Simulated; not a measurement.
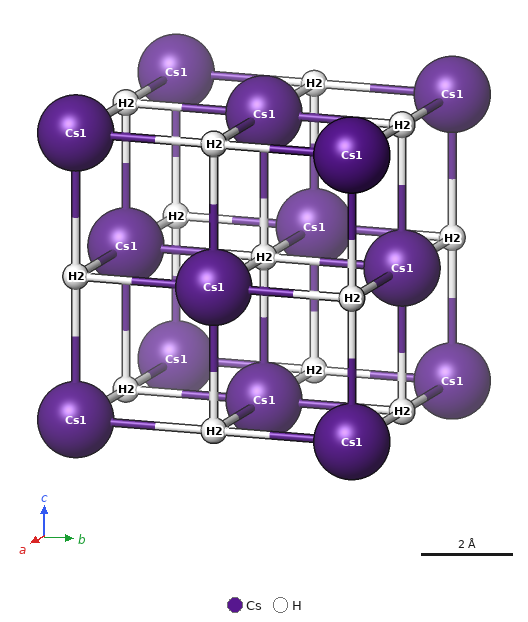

The input geometry (ball-and-stick view of the cell 4 times as large as that of the calculation, set on its symmetry axes, seen slightly off an axis; atoms are numbered from 1 in the order of the input).

Single-point calculation, with input and output: CsH

System: CsH (2 atoms in the cell).
Method: DFT, PBE, plane waves, norm-conserving potentials, no spin polarisation.

The structure derives from an entry of the Crystallography Open Database. Figures and captions count atoms from 1; the log counts them from 0 in places.

Input file:
```yaml
crystal:
  lattice:
    - [0.0, 3.235303, 3.235303]
    - [3.235303, 0.0, 3.235303]
    - [3.235303, 3.235303, 0.0]
  atoms:
    - { symbol: Cs, position: [0.0, 0.0, 0.0] }
    - { symbol: H, position: [0.5, 0.5, 0.5] }
  symmetry: { tolerance: 0.0003 }
kpoints:
  mp_grid: { grid: [8, 8, 8], shift: [0, 0, 0] }
magnetization:
  spin_polarized: false
scf:
  occupations: { method: fermi_dirac }
  mixing: { preconditioner: kerker_dos }
hamiltonian:
  pseudopotentials: { kind: nc, accuracy: standard }
  xc: pbe
basis:
  ecutwfc: 420
output:
  forces: true
  stress: true
  eigenvalues: true
  write_density: true
  write_potential: true
  elf: true
  volumetric_format: npy
```

Hardware: 1 thread of Intel Xeon @ 2.90GHz (Ice Lake), 192 GiB of memory available, shared host.

Launched with:
```bash
dft run input.yaml --threads 1 --pin off --max-ram 2560MiB --backend cpu --events-out ev --progress --plain --runs-dir out
```

What the program printed:
```
Warning: basis.ecutwfc = 420 eV is below the records' recommended 979.609905 eV, and the density's cutoff is lower with it unless basis.ecutrho_ratio is high enough to keep the records' density cutoff: compare with a run at a higher cutoff
Engine: dft, x86_64-unknown-linux-gnu
Pseudopotentials: kind: nc
Pseudopotential: Cs, nc, valence charge 9, recommended cutoff 680.284656 eV (normal), Cs.nc.paw (PseudoDojo's, or run here from an input of PseudoDojo's; its table is named by hamiltonian.pseudopotentials.accuracy)
Pseudopotential: H, nc, valence charge 1, recommended cutoff 979.609905 eV (normal), H.nc.paw (PseudoDojo's, or run here from an input of PseudoDojo's; its table is named by hamiltonian.pseudopotentials.accuracy)
Functional definition: PBE
  parameter kappa = 0.804
  parameter beta = 0.06672455060314922
  exchange = pbe_x(kappa = kappa, mu = beta*pi^2/3)
  correlation = pbe_c(beta = beta)
Crystal: 2 atoms, lattice volume = 67.729 Å³
Basis set: ecut = 420 eV, 1363 PW (Γ), exchange–correlation on 64×64×64 points (8 copies of the dense FFT grid, shifted against one another)
Bands: 9, of which v1, the nominal top of the filled ones, is band 5 counted from 1 (4 counted from 0)
Symmetry: 48 space group operations
Space group: Fm-3m (ITA 225), of the structure as read, at distance tolerance 1.2e-3 Å
k-points: 29 of 512
Non-local potential: Cs, projectors of the file, l = 0: 2, l = 1: 2, l = 2: 2, l = 3: 2
Non-local potential: H, projectors of the file, l = 0: 2, l = 1: 1
Initial density: superposition of atomic densities (chi_scale 0.1, normalization cell, long waves kept (reshape's long-wave potential 0.00 eV rms))
Initial wavefunctions: pseudopotential atomic-orbital guess
Functional: x = pbe(κ = 0.804, μ = 0.2195149727645171), c = pbe(β = 0.06672455060314922)
SCF iter   1: F=—  HF=-652.730891 eV  |F-HF|=—  |Δ(HF+E_count)|=         —  Δρ=3.60e-2  dr2=1.56e0  ethr=3.10e-3  ⟨swp⟩=7.3  Hψ=2251  notcnv=0
SCF iter   2: F=—  HF=-652.190319 eV  |F-HF|=—  |Δ(HF+E_count)|=   5.41e-1  Δρ=5.98e-3  dr2=3.78e-2  ethr=3.10e-3  ⟨swp⟩=3.0  Hψ=735  notcnv=0
SCF iter   3: F=—  HF=-652.205187 eV  |F-HF|=—  |Δ(HF+E_count)|=   1.49e-2  Δρ=3.29e-3  dr2=6.08e-3  ethr=3.78e-4  ⟨swp⟩=2.0  Hψ=638  notcnv=0
SCF iter   4: F=—  HF=-652.212317 eV  |F-HF|=—  |Δ(HF+E_count)|=   7.13e-3  Δρ=5.05e-4  dr2=2.00e-4  ethr=6.08e-5  ⟨swp⟩=2.5  Hψ=482  notcnv=0
SCF iter   5: F=—  HF=-652.212363 eV  |F-HF|=—  |Δ(HF+E_count)|=   4.55e-5  Δρ=9.21e-5  dr2=3.93e-6  ethr=2.00e-6  ⟨swp⟩=2.1  Hψ=398  notcnv=0
SCF iter   6: F=—  HF=-652.212369 eV  |F-HF|=—  |Δ(HF+E_count)|=   6.09e-6  Δρ=1.70e-5  dr2=1.99e-7  ethr=3.93e-8  ⟨swp⟩=2.0  Hψ=406  notcnv=0
SCF iter   7: F=-652.212369 eV  HF=-652.212369 eV  |F-HF|=8.58e-9  |Δ(HF+E_count)|=   1.67e-8  Δρ=4.90e-6  dr2=1.34e-8  ethr=1.00e-9  ⟨swp⟩=11.4  Hψ=2122  notcnv=0
SCF 1 converged in 7 iterations: F = -652.212369 eV  dr2 = 1.34e-8
```

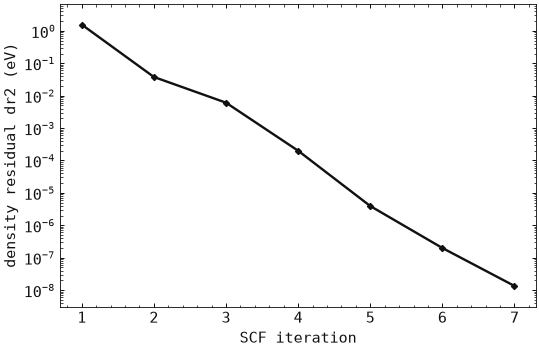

Convergence of the self-consistent field: density residual dr2 against the SCF iteration. The residual falls at every step.

```
SCF converged after 7 iterations
Free energy (F): -652.212369 eV
Harris-Foulkes:  -652.212369 eV  (|F-HF|=8.58e-9)
Internal energy: -652.212368 eV  (E = F + TS)
E sigma→0 (E₀):  -652.212368 eV
Entropy (-TS):   -0.000001 eV (-0.000 meV/atom)
Fermi energy:    4.215971 eV
--- Per-component energies (eV) ---
  E_band       = -63.380678
  E_kinetic    = 154.357173
  E_local      = -347.081451  (includes V_loc(G=0)·N_el)
  E_nonlocal   = 86.862104
  E_hartree    = 90.542575
  E_xc         = -196.738967
  E_vxc        = -138.605210  (∫ρ·V_xc dr)
  E_ewald      = -440.153802
  E_smearing   = -0.000001  (= −TS)
  E_closure    = -0.000000  (closes the sum)
  Σ components = -652.212369   (vs F -652.212369, Δ=0.00e0)
--- Forces (eV/Å), atoms counted from 1 ---
  atom   1  Cs     0.00000000     0.00000000    -0.00000000
  atom   2  H      0.00000000    -0.00000000    -0.00000000
  max |Σ_I F_I| component: 2.40e-30 eV/Å
--- Stress (GPa, compression-positive) ---
       -0.127655       0.000000      -0.000000
        0.000000      -0.127655      -0.000000
       -0.000000      -0.000000      -0.127655
  P = ⅓ Tr σ = -0.1277 GPa (-1.277 kbar)
--- Band table (eV; the first three rows and the last of 29) ---
  k-point 0: bands = ["-18.4406", "-4.9406", "-4.9406", "-4.9406", "1.3774", "8.2171", "8.2171", "8.2171", "8.7263"]
  k-point 1: bands = ["-18.4313", "-5.0602", "-4.9523", "-4.9523", "1.5971", "7.7128", "8.3220", "8.3220", "8.5965"]
  k-point 2: bands = ["-18.4088", "-5.3284", "-4.9814", "-4.9814", "2.1275", "6.6459", "8.2446", "8.2446", "8.8184"]
  k-point 28: bands = ["-18.3559", "-5.3754", "-5.3754", "-5.2122", "2.3480", "7.2036", "7.2036", "8.1739", "11.1359"]
```

File rho_z.tsv:
```
# z_ang	rho[e/angstrom^3]
# format = dft-planar-average/11
# lattice	0.000000000	3.235303000	3.235303000
# lattice	3.235303000	0.000000000	3.235303000
# lattice	3.235303000	3.235303000	0.000000000
# sites	2
# site	55	0.000000000	0.000000000	0.000000000
# site	1	3.235303000	3.235303000	3.235303000
0.000000	2.406032e-1
0.142982	2.406758e-1
0.285963	2.406139e-1
0.428945	2.389894e-1
0.571926	2.323828e-1
0.714908	2.166121e-1
0.857889	1.904550e-1
1.000871	1.579365e-1
1.143852	1.259996e-1
1.286834	1.001384e-1
1.429815	8.241018e-2
1.572797	7.245547e-2
1.715779	6.918848e-2
1.858760	7.137934e-2
2.001742	7.706821e-2
2.144723	8.299032e-2
2.287705	8.551523e-2
2.430686	8.299032e-2
2.573668	7.706821e-2
2.716649	7.137934e-2
2.859631	6.918848e-2
3.002612	7.245547e-2
3.145594	8.241018e-2
3.288575	1.001384e-1
3.431557	1.259996e-1
3.574539	1.579365e-1
3.717520	1.904550e-1
3.860502	2.166121e-1
4.003483	2.323828e-1
4.146465	2.389894e-1
4.289446	2.406139e-1
4.432428	2.406758e-1
```

File v_z.tsv:
```
# z_ang	v_es[eV]	v_tot[eV]
# format = dft-planar-average/11
# xc	pbe
# density_cutoff_ev	1680
# datasets	Cs=:simpson_from_first_knot	H=:simpson_from_first_knot
# lattice	0.000000000	3.235303000	3.235303000
# lattice	3.235303000	0.000000000	3.235303000
# lattice	3.235303000	3.235303000	0.000000000
# sites	2
# site	55	0.000000000	0.000000000	0.000000000
# site	1	3.235303000	3.235303000	3.235303000
0.000000	-7.780700e0	-1.668249e1
0.142982	-7.414350e0	-1.626602e1
0.285963	-6.367379e0	-1.507732e1
0.428945	-4.785991e0	-1.328207e1
0.571926	-2.885715e0	-1.111028e1
0.714908	-9.120187e-1	-8.812799e0
0.857889	9.103385e-1	-6.625493e0
1.000871	2.430817e0	-4.725149e0
1.143852	3.605268e0	-3.191732e0
1.286834	4.482558e0	-2.004579e0
1.429815	5.128838e0	-1.106775e0
1.572797	5.580276e0	-4.646271e-1
1.715779	5.850501e0	-7.234268e-2
1.858760	5.944530e0	7.317886e-2
2.001742	5.874521e0	4.507659e-3
2.144723	5.713823e0	-1.702868e-1
2.287705	5.628111e0	-2.624945e-1
2.430686	5.713823e0	-1.702868e-1
2.573668	5.874521e0	4.507659e-3
2.716649	5.944530e0	7.317886e-2
2.859631	5.850501e0	-7.234268e-2
3.002612	5.580276e0	-4.646271e-1
3.145594	5.128838e0	-1.106775e0
3.288575	4.482558e0	-2.004579e0
3.431557	3.605268e0	-3.191732e0
3.574539	2.430817e0	-4.725149e0
3.717520	9.103385e-1	-6.625493e0
3.860502	-9.120187e-1	-8.812799e0
4.003483	-2.885715e0	-1.111028e1
4.146465	-4.785991e0	-1.328207e1
4.289446	-6.367379e0	-1.507732e1
4.432428	-7.414350e0	-1.626602e1
```

Results in brief:

- outcome: converged
- space group (tolerance 0.01 Å): Fm-3m (225)
- electrons treated: 10
- free energy: −652.2124 eV
- Fermi energy: 4.216 eV
- pressure: −0.13 GPa
- largest force (length of the vector): under 0.001 eV/Å
- wall time: 1.5 s
- peak memory: 0.34 GiB

Remarks:

Settings chosen away from the usual ones: scf.mixing.preconditioner set to kerker_dos; kpoints.mp_grid.grid set to [8, 8, 8] (from [5, 5, 5]); hamiltonian.pseudopotentials set to {"kind": "nc", "accuracy": "standard"} (from {"kind": "paw"}). Warnings of the run: the cutoff is below the recommended one.
